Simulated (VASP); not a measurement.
# PtTe: density of states

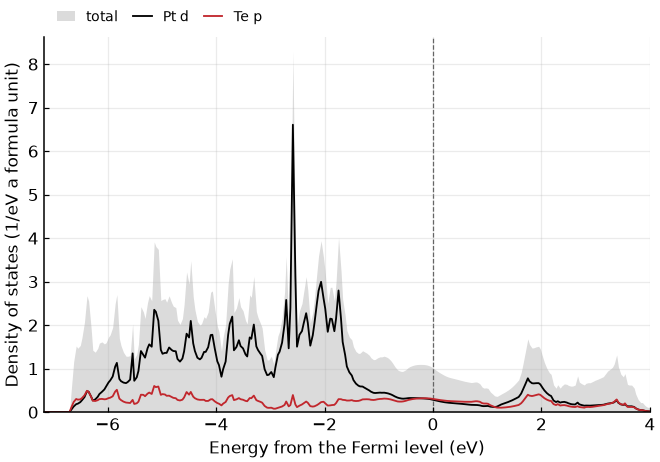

PtTe, trigonal, space group R3̄m (No. 166), a = 3.987 Å and c = 20.564 Å. An r²SCAN calculation by VASP (8 × 8 × 8 k-points). The cell was relaxed with r²SCAN. Zero is the Fermi level.

At the Fermi level there are 1.0 states per eV and formula unit. By $\gamma = \pi^2 k_B^2 N(E_F)/3$ this means an electronic heat capacity of 2.4 mJ/(mol K²) times the temperature, before electron–phonon coupling raises it. From about −6.7 eV up to zero the filled states follow one another without a break and hold 14 electrons a formula unit; taken together they are mostly Pt d (about 55 %), then Te p (15 %). Of the uppermost eV alone Pt d makes up only about 30 %. The run's other about 2.1 electrons a formula unit lie deeper. Shares are parts of the total, and like the curves by orbital they count only what lies inside spheres round the atoms. Spin–orbit coupling is left out; with Pt and Te in the crystal it would split and shift some of these bands.

Cost of the run (VASP, SCF and DOS, r2SCAN, TePt, 4 atoms, k-mesh 8×8×8, cutoff 400 eV): 2.3 min of wall time on 4 MPI ranks of Intel Xeon 6975P-C (Granite Rapids), shared host.
